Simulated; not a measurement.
# Ta₂CoO₆: which moments are parallel?

Ta₂CoO₆ (space group P4₂/mnm, No. 136). Collinear spins, PBEsol+U. Red arrows stand for moments up, blue ones for moments down; the arrows' direction in space is only a way to draw them. Other atoms are drawn small. Thin lines mark a cell that repeats in the calculation.

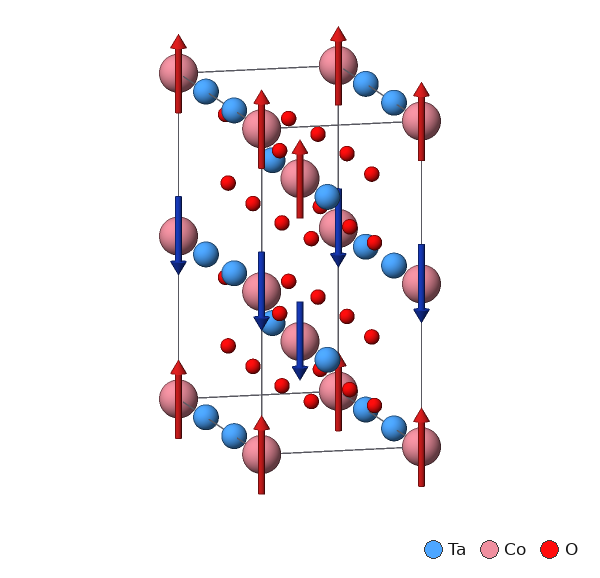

The Co atoms carry 2.56 μB each, as the program attributes them to the atoms. Counted once each, as many moments point up as down, so the order is antiferromagnetic; the picture shows some atoms more than once. Seen from any one Co atom, of the 4 Co at 4.74 Å, 2 are parallel and 2 antiparallel; of the 8 Co at 5.68 Å, 4 are parallel and 4 antiparallel; all four Co at 6.70 Å are antiparallel. One run doesn't tell whether another order has a lower energy.

Run time: 7.5 s on 1 × NVIDIA GB200 (shared by up to 2 runs) with 32 threads of Arm Neoverse V2, shared host (SCF, PBEsol+U, spin-polarised, Ta2CoO6, 36 atoms, k-mesh 8×4×4, cutoff 420 eV).
